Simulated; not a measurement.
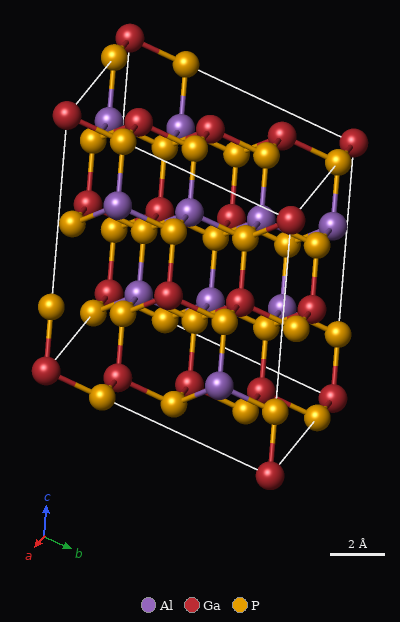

Fig. 1: The input geometry (ball-and-stick view of the cell of the calculation, seen slightly off an axis). An atom can appear more than once, as a periodic image. Near neighbours in the periodic cell (some may lie outside the picture): Al has 4 P at 2.38 Å; Ga has 4 P at 2.39 Å; P has 1 Al at 2.38 Å and 2 Ga at 2.39 Å; P has 2 Al at 2.38 Å and 2 Ga at 2.39 Å.

# Run report: Al₇Ga₈P₁₆, geometry relaxation (part 1 of 3)

System: Al₇Ga₈P₁₆ (defect cell, 31 atoms in the cell).
Method: DFT PBE, scalar-relativistic, plane waves, PAW, spin-polarised.

The structure derives from a Materials Project entry. It belongs to a series of runs on one base structure; here: Al vacancy (site c), charge +0, atoms relaxed at the host's cell.

Input
```yaml
crystal:
  lattice:
    - [0.0, 7.7921502874, 5.5019999419]
    - [0.0, -7.7921502874, 5.5019999419]
    - [7.7921502874, 0.0, -5.5019999419]
  atoms:
    - { symbol: Al, position: [0.5, 0.25, 0.25] }
    - { symbol: Al, position: [0.0, 0.75, 0.25] }
    - { symbol: Al, position: [0.25, 0.5, 0.25] }
    - { symbol: Al, position: [0.5, 0.75, 0.75] }
    - { symbol: Al, position: [0.75, 0.5, 0.75] }
    - { symbol: Al, position: [0.25, 0.0, 0.75] }
    - { symbol: Al, position: [0.0, 0.25, 0.75] }
    - { symbol: Ga, position: [0.25, 0.75, 0.0] }
    - { symbol: Ga, position: [0.0, 0.0, 0.0] }
    - { symbol: Ga, position: [0.5, 0.5, 0.0] }
    - { symbol: Ga, position: [0.75, 0.25, 0.0] }
    - { symbol: Ga, position: [0.0, 0.5, 0.5] }
    - { symbol: Ga, position: [0.25, 0.25, 0.5] }
    - { symbol: Ga, position: [0.75, 0.75, 0.5] }
    - { symbol: Ga, position: [0.5, 0.0, 0.5] }
    - { symbol: P, position: [0.7505782767, 0.0005782767, 0.5], spin: 0.25 }
    - { symbol: P, position: [0.5005782767, 0.2505782767, 0.5] }
    - { symbol: P, position: [0.0005782767, 0.7505782767, 0.5] }
    - { symbol: P, position: [0.2505782767, 0.5005782767, 0.5] }
    - { symbol: P, position: [0.5005782767, 0.7505782767, 0.0], spin: 0.25 }
    - { symbol: P, position: [0.7505782767, 0.5005782767, 0.0] }
    - { symbol: P, position: [0.2505782767, 0.0005782767, 0.0] }
    - { symbol: P, position: [0.0005782767, 0.2505782767, 0.0] }
    - { symbol: P, position: [0.7494217233, 0.2494217233, 0.25], spin: 0.25 }
    - { symbol: P, position: [0.4994217233, 0.4994217233, 0.25] }
    - { symbol: P, position: [0.9994217233, 0.9994217233, 0.25], spin: 0.25 }
    - { symbol: P, position: [0.2494217233, 0.7494217233, 0.25] }
    - { symbol: P, position: [0.4994217233, 0.9994217233, 0.75] }
    - { symbol: P, position: [0.7494217233, 0.7494217233, 0.75] }
    - { symbol: P, position: [0.2494217233, 0.2494217233, 0.75] }
    - { symbol: P, position: [0.9994217233, 0.4994217233, 0.75] }
  host:
    lattice:
      - [3.8960751437, 0.0, 0.0]
      - [0.0, 3.8960751437, 0.0]
      - [0.0, 0.0, 5.5019999419]
    atoms:
      - { symbol: Al, position: [0.5, 0.5, 0.5] }
      - { symbol: Ga, position: [0.0, 0.0, 0.0] }
      - { symbol: P, position: [0.0, 0.5, 0.2511565534] }
      - { symbol: P, position: [0.5, 0.0, 0.7488434466] }
basis:
  ecutwfc: 420
  xc_grid: 2
kpoints:
  mp_grid: { grid: [2, 2, 2], shift: [0.5, 0.5, 0.5] }
hamiltonian:
  xc: pbe
scf:
  occupations: { method: gaussian, width: 0.01 }
output:
  forces: true
  stress: false
  eigenvalues: true
  populations: true
  charged_corrections:
    defect_position: [0.75, 0.0, 0.25]
    epsilon: [[11.5754, 0.0, 0.0], [0.0, 11.5754, 0.0], [0.0, 0.0, 11.6347]]
  write_density: true
  write_potential: true
  elf: true
  volumetric_format: npy
magnetization:
  spin_polarized: true
relax:
  adjacent_minimum: "off"
  f_tol: 0.025
  max_steps: 45
```

Run on 4 threads of Intel Xeon @ 2.90GHz (Ice Lake), 192 GiB of memory available, shared host.

Launched with:
```bash
dft run input.yaml --threads 4 --pin off --max-ram 10240MiB --backend cpu --events-out ev --progress --plain --runs-dir out
```

The program's output
```
Engine: dft, x86_64-unknown-linux-gnu
Pseudopotentials: kind: paw
Pseudopotential: Al, paw, valence charge 3, recommended cutoff 420 eV (normal), Al.paw
Pseudopotential: Ga, paw, valence charge 13, recommended cutoff 420 eV (normal), Ga.paw
Pseudopotential: P, paw, valence charge 5, recommended cutoff 420 eV (normal), P.paw
Functional definition: PBE
  parameter kappa = 0.804
  parameter beta = 0.06672455060314922
  exchange = pbe_x(kappa = kappa, mu = beta*pi^2/3)
  correlation = pbe_c(beta = beta)
Crystal: 31 atoms, lattice volume = 668.137 Å³
Basis set: ecut = 420 eV, 13067 PW (Γ), exchange–correlation on 128×128×128 points (8 copies of the dense FFT grid, shifted against one another)
Bands: 134, of which v1, the nominal top of the filled ones, is band 103 counted from 1 (102 counted from 0)
Symmetry: 8 space group operations
Space group: I-42m (ITA 121), of the structure as read, at distance tolerance 8.7e-5 Å
Magnetic group: BNS 121.327 (UNI 987), of the structure as read, at distance tolerance 8.7e-5 Å
k-points: 3 of 8 (time reversal used)
Non-local potential: Al, projectors of the file, l = 0: 2, l = 1: 2, l = 2: 1
Non-local potential: Ga, projectors of the file, l = 0: 2, l = 1: 2, l = 2: 3, l = 3: 1
Non-local potential: P, projectors of the file, l = 0: 2, l = 1: 2, l = 2: 2
PAW form: soft (Blöchl's): semilocal exchange-correlation on the pseudo side does not see the compensation charge
PAW one-centre angular grid: Al, 110 points (default); XC on 64 Gauss nodes
PAW one-centre angular grid: Ga, 590 points (default); XC on 64 Gauss nodes
PAW one-centre angular grid: P, 110 points (default); XC on 64 Gauss nodes
Initial density: superposition of atomic densities (chi_scale 0.1, normalization cell)
Starting moments: Σ|m| = 1 μB on 4 of 31 sites
Initial wavefunctions: pseudopotential atomic-orbital guess
Functional: x = pbe(κ = 0.804, μ = 0.2195149727645171), c = pbe(β = 0.06672455060314922)
SCF iter   1: F=—  HF=-46133.254352 eV  |F-HF|=—  |Δ(HF+E_count)|=         —  Δρ=2.17e-2 (↑2.17e-2 ↓2.17e-2)  dr2=1.57e1  dr2_m=2.97e-2  M=1.500 μB ∫|m|=1.515 μB  β_m=1.00  ethr=3.10e-3  ⟨swp⟩=7.7  Hψ=3556  notcnv=0  defer=50
preconditioner: auto → Resta (q_TF=auto, 2.241 Å⁻¹)  ε∞=4.1  [insulator: Δε(μ)=0.040 eV  Ē_g=11.727 eV  σ=0.010 eV  W_gap=1.00  n_scr=134 (ndim 8)  ℏωp=20.6 eV  f_vac=0.000  D(μ)=1.04/eV (n_scr^D=0)  ε∞_Penn≈4.1]
spin=Collinear: Resta preconditioning applied to the charge; magnetization (m = ρ↑ − ρ↓) channel mixes plain (no charge-response kernel on spin).
SCF iter   2: F=—  HF=-46130.839395 eV  |F-HF|=—  |Δ(HF+E_count)|=    2.41e0  Δρ=1.55e-2 (↑1.55e-2 ↓1.54e-2)  dr2=7.08e0  dr2_m=1.86e-3  M=1.501 μB ∫|m|=1.565 μB  β_m=1.00  ethr=3.10e-3  ⟨swp⟩=3.0  Hψ=1339  notcnv=0  defer=140
SCF iter   3: F=—  HF=-46129.283682 eV  |F-HF|=—  |Δ(HF+E_count)|=    1.56e0  Δρ=4.49e-3 (↑4.49e-3 ↓4.46e-3)  dr2=4.94e-1  dr2_m=1.46e-4  M=1.500 μB ∫|m|=1.580 μB  β_m=0.30  ethr=3.10e-3  ⟨swp⟩=3.0  Hψ=1124  notcnv=0  defer=140
SCF iter   4: F=—  HF=-46129.265636 eV  |F-HF|=—  |Δ(HF+E_count)|=   1.80e-2  Δρ=1.53e-3 (↑1.53e-3 ↓1.49e-3)  dr2=5.27e-2  dr2_m=6.42e-5  M=1.500 μB ∫|m|=1.581 μB  β_m=0.30  ethr=2.41e-4  ⟨swp⟩=2.7  Hψ=1610  notcnv=0  defer=140
SCF iter   5: F=—  HF=-46129.270231 eV  |F-HF|=—  |Δ(HF+E_count)|=   4.59e-3  Δρ=7.46e-4 (↑7.46e-4 ↓7.23e-4)  dr2=1.36e-2  dr2_m=3.53e-5  M=1.500 μB ∫|m|=1.583 μB  β_m=0.30  ethr=2.57e-5  ⟨swp⟩=2.7  Hψ=1339  notcnv=0  defer=140
SCF iter   6: F=—  HF=-46129.278055 eV  |F-HF|=—  |Δ(HF+E_count)|=   7.82e-3  Δρ=4.10e-4 (↑4.10e-4 ↓4.01e-4)  dr2=4.17e-3  dr2_m=2.03e-5  M=1.500 μB ∫|m|=1.584 μB  β_m=0.30  ethr=6.64e-6  ⟨swp⟩=2.7  Hψ=1343  notcnv=0  defer=140
Mixer restart at iter 6: flushing history
spin-set hold released at iteration 6 (site moments contracting): the magnetisation degrees of freedom join the quasi-Newton model from the next iteration; the mixer history was flushed
SCF iter   7: F=—  HF=-46129.279366 eV  |F-HF|=—  |Δ(HF+E_count)|=   1.31e-3  Δρ=3.11e-4 (↑3.11e-4 ↓3.06e-4)  dr2=2.47e-3  dr2_m=1.18e-5  M=1.500 μB ∫|m|=1.585 μB  β_m=0.65  ethr=2.04e-6  ⟨swp⟩=1.3  Hψ=666  notcnv=0  defer=140
SCF iter   8: F=—  HF=-46129.282530 eV  |F-HF|=—  |Δ(HF+E_count)|=   3.16e-3  Δρ=6.22e-5 (↑6.22e-5 ↓6.17e-5)  dr2=1.62e-4  dr2_m=2.38e-7  M=1.500 μB ∫|m|=1.588 μB  β_m=0.66  ethr=1.20e-6  ⟨swp⟩=2.0  Hψ=1088  notcnv=0  defer=140
SCF iter   9: F=—  HF=-46129.282751 eV  |F-HF|=—  |Δ(HF+E_count)|=   2.21e-4  Δρ=3.56e-5 (↑3.44e-5 ↓3.56e-5)  dr2=3.22e-5  dr2_m=2.93e-8  M=1.500 μB ∫|m|=1.589 μB  β_m=0.69  ethr=7.90e-8  ⟨swp⟩=2.0  Hψ=1278  notcnv=0  defer=140
SCF iter  10: F=-46129.282773 eV  HF=-46129.282773 eV  |F-HF|=5.81e-7  |Δ(HF+E_count)|=   2.15e-5  Δρ=9.61e-6 (↑9.58e-6 ↓9.61e-6)  dr2=2.73e-6  dr2_m=8.08e-9  M=1.500 μB ∫|m|=1.589 μB  ethr=7.62e-9  ⟨swp⟩=21.3  Hψ=8910  notcnv=0
SCF 1 converged in 10 iterations: F = -46129.282773 eV  dr2 = 2.73e-6
  greatest PAW one-centre occupation: 0.994 electrons in one spin orbital (limit 2), on the Ga atom at site 11 (counted from 0), in its partial waves of l = 2
relax step   1: F+E_penalty+E_count = -46129.28277346 eV  Δ(F+E_penalty+E_count) = +0.000e0 eV  max|allowed force component| = 1.878e-1 eV/Å  Δτ_max = 0.0000 Å  (10 SCF iters, dr2 threshold 1.56e-5 eV, accepted)
Initial density: handed on by an earlier stage of this run
Starting moments: Σ|m| = 1 μB on 4 of 31 sites; this step starts from the density that it was given
Initial wavefunctions: those handed on with the density
iter 1 solved again at ethr=5.36e-6 eV; its pass at ethr=3.10e-3 eV (dr2=1.10e-2 eV) is discarded
SCF iter   1: F=—  HF=-46129.320870 eV  |F-HF|=—  |Δ(HF+E_count)|=         —  Δρ=9.11e-4 (↑8.84e-4 ↓9.11e-4)  dr2=1.19e-2  dr2_m=2.44e-4  M=1.500 μB ∫|m|=1.584 μB  β_m=0.30  ethr=5.36e-6  ⟨swp⟩=3.0  Hψ=2437  notcnv=0  defer=140
preconditioner: auto → Resta (q_TF=auto, 2.241 Å⁻¹)  ε∞=3.9  [insulator: Δε(μ)=0.082 eV  Ē_g=12.078 eV  σ=0.010 eV  W_gap=1.00  n_scr=134 (ndim 8)  ℏωp=20.6 eV  f_vac=0.000  D(μ)=0.00/eV (n_scr^D=0)  ε∞_Penn≈3.9]
spin=Collinear: Resta preconditioning applied to the charge; magnetization (m = ρ↑ − ρ↓) channel mixes plain (no charge-response kernel on spin).
SCF iter   2: F=—  HF=-46129.320099 eV  |F-HF|=—  |Δ(HF+E_count)|=   7.71e-4  Δρ=6.45e-4 (↑6.28e-4 ↓6.45e-4)  dr2=5.67e-3  dr2_m=1.34e-4  M=1.500 μB ∫|m|=1.584 μB  β_m=0.64  ethr=5.36e-6  ⟨swp⟩=1.0  Hψ=664  notcnv=0  defer=140
SCF iter   3: F=—  HF=-46129.319942 eV  |F-HF|=—  |Δ(HF+E_count)|=   1.57e-4  Δρ=9.13e-5 (↑8.50e-5 ↓9.13e-5)  dr2=1.69e-4  dr2_m=5.77e-6  M=1.500 μB ∫|m|=1.584 μB  β_m=0.71  ethr=2.77e-6  ⟨swp⟩=2.0  Hψ=1021  notcnv=0  defer=140
SCF iter   4: F=—  HF=-46129.320149 eV  |F-HF|=—  |Δ(HF+E_count)|=   2.07e-4  Δρ=2.37e-5 (↑2.37e-5 ↓2.23e-5)  dr2=1.41e-5  dr2_m=4.94e-7  M=1.500 μB ∫|m|=1.584 μB  β_m=0.75  ethr=8.24e-8  ⟨swp⟩=3.2  Hψ=1636  notcnv=0  defer=140
iter 5 did not close the SCF: its close was put off for a magnetic moment that had not settled (scf_convergence_deferred on its scf_iter line)
SCF iter   5: F=-46129.320156 eV  HF=-46129.320157 eV  |F-HF|=6.52e-7  |Δ(HF+E_count)|=   7.58e-6  Δρ=9.55e-6 (↑9.55e-6 ↓9.50e-6)  dr2=1.87e-6  dr2_m=4.54e-8  M=1.500 μB ∫|m|=1.584 μB  β_m=0.72  ethr=1.07e-9  ⟨swp⟩=20.8  Hψ=8116  notcnv=0
iter 6 did not close the SCF: its close was put off for a magnetic moment that had not settled (scf_convergence_deferred on its scf_iter line)
SCF iter   6: F=-46129.320157 eV  HF=-46129.320157 eV  |F-HF|=1.40e-7  |Δ(HF+E_count)|=   6.45e-7  Δρ=4.51e-6 (↑4.51e-6 ↓4.48e-6)  dr2=4.86e-7  dr2_m=9.47e-9  M=1.500 μB ∫|m|=1.584 μB  β_m=0.73  ethr=9.13e-10  ⟨swp⟩=8.7  Hψ=5549  notcnv=0
SCF iter   7: F=-46129.320158 eV  HF=-46129.320158 eV  |F-HF|=5.20e-8  |Δ(HF+E_count)|=   3.99e-7  Δρ=1.25e-6 (↑1.25e-6 ↓1.17e-6)  dr2=5.92e-8  dr2_m=5.63e-10  M=1.500 μB ∫|m|=1.584 μB  ethr=2.37e-10  ⟨swp⟩=7.7  Hψ=5136  notcnv=0
SCF 2 converged in 7 iterations: F = -46129.320158 eV  dr2 = 5.92e-8
  greatest PAW one-centre occupation: 0.994 electrons in one spin orbital (limit 2), on the Ga atom at site 10 (counted from 0), in its partial waves of l = 2
relax step   2: F+E_penalty+E_count = -46129.32015774 eV  Δ(F+E_penalty+E_count) = -3.738e-2 eV  max|allowed force component| = 5.687e-2 eV/Å  Δτ_max = 0.0349 Å  (7 SCF iters, dr2 threshold 2.20e-6 eV, accepted)
SCF iter   1: F=—  HF=-46129.324117 eV  |F-HF|=—  |Δ(HF+E_count)|=         —  Δρ=3.31e-4 (↑3.25e-4 ↓3.31e-4)  dr2=1.78e-3  dr2_m=2.08e-5  M=1.500 μB ∫|m|=1.582 μB  β_m=0.30  ethr=6.47e-6  ⟨swp⟩=5.0  Hψ=2116  notcnv=0  defer=140
preconditioner: auto → Resta (q_TF=auto, 2.241 Å⁻¹)  ε∞=3.9  [insulator: Δε(μ)=0.080 eV  Ē_g=12.072 eV  σ=0.010 eV  W_gap=1.00  n_scr=134 (ndim 8)  ℏωp=20.6 eV  f_vac=0.000  D(μ)=0.00/eV (n_scr^D=0)  ε∞_Penn≈3.9]
spin=Collinear: Resta preconditioning applied to the charge; magnetization (m = ρ↑ − ρ↓) channel mixes plain (no charge-response kernel on spin).
SCF iter   2: F=—  HF=-46129.323955 eV  |F-HF|=—  |Δ(HF+E_count)|=   1.63e-4  Δρ=2.28e-4 (↑2.25e-4 ↓2.28e-4)  dr2=7.14e-4  dr2_m=1.13e-5  M=1.500 μB ∫|m|=1.582 μB  β_m=0.57  ethr=8.68e-7  ⟨swp⟩=1.0  Hψ=930  notcnv=0  defer=140
SCF iter   3: F=—  HF=-46129.323934 eV  |F-HF|=—  |Δ(HF+E_count)|=   2.12e-5  Δρ=4.66e-5 (↑4.39e-5 ↓4.66e-5)  dr2=3.46e-5  dr2_m=1.01e-6  M=1.500 μB ∫|m|=1.582 μB  β_m=0.69  ethr=3.48e-7  ⟨swp⟩=2.5  Hψ=1109  notcnv=0  defer=140
SCF iter   4: F=—  HF=-46129.324112 eV  |F-HF|=—  |Δ(HF+E_count)|=   1.79e-4  Δρ=8.68e-6 (↑8.68e-6 ↓8.62e-6)  dr2=2.21e-6  dr2_m=6.96e-8  M=1.500 μB ∫|m|=1.582 μB  β_m=0.77  ethr=1.69e-8  ⟨swp⟩=2.0  Hψ=1009  notcnv=0  defer=140
SCF iter   5: F=—  HF=-46129.324113 eV  |F-HF|=—  |Δ(HF+E_count)|=   1.23e-6  Δρ=2.65e-6 (↑2.43e-6 ↓2.65e-6)  dr2=1.62e-7  dr2_m=3.32e-9  M=1.500 μB ∫|m|=1.582 μB  β_m=0.88  ethr=1.08e-9  ⟨swp⟩=2.0  Hψ=1025  notcnv=0  defer=140
SCF iter   6: F=-46129.324114 eV  HF=-46129.324114 eV  |F-HF|=3.46e-9  |Δ(HF+E_count)|=   2.18e-7  Δρ=6.91e-7 (↑6.91e-7 ↓6.09e-7)  dr2=1.80e-8  dr2_m=7.48e-11  M=1.500 μB ∫|m|=1.582 μB  ethr=4.88e-11  ⟨swp⟩=16.7  Hψ=6063  notcnv=0
SCF 3 converged in 6 iterations: F = -46129.324114 eV  dr2 = 1.80e-8
relax step   3: F+E_penalty+E_count = -46129.32411365 eV  Δ(F+E_penalty+E_count) = -3.956e-3 eV  max|allowed force component| = 6.937e-3 eV/Å  Δτ_max = 0.0099 Å  (6 SCF iters, accepted)
```

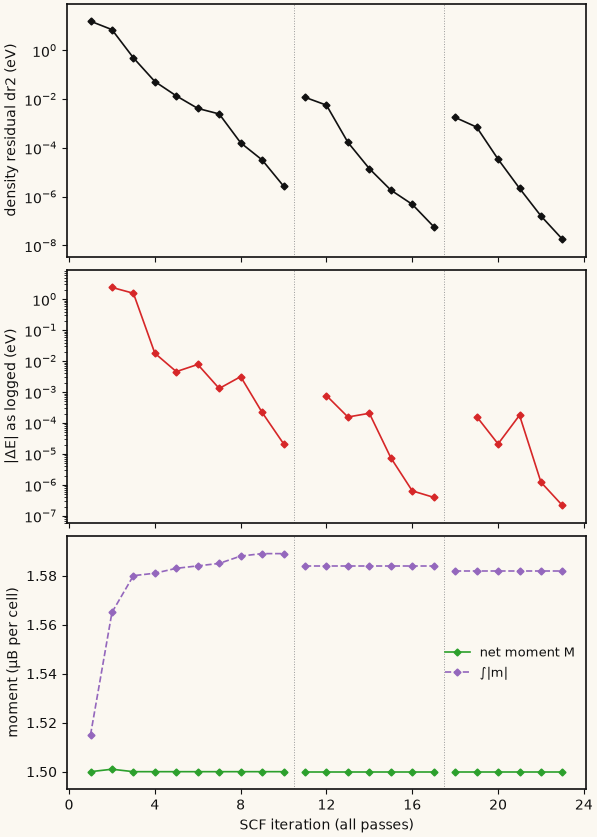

Fig. 2: Convergence of the self-consistent field: density residual dr2, size of the energy change and magnetic moment against the SCF iteration. The dotted lines part the SCF passes of the relaxation: geometry steps, rejected trials and re-solves on a re-selected basis. The passes take 10, 7 and 6 iterations. The net moment stays at 1.5 μB per cell.
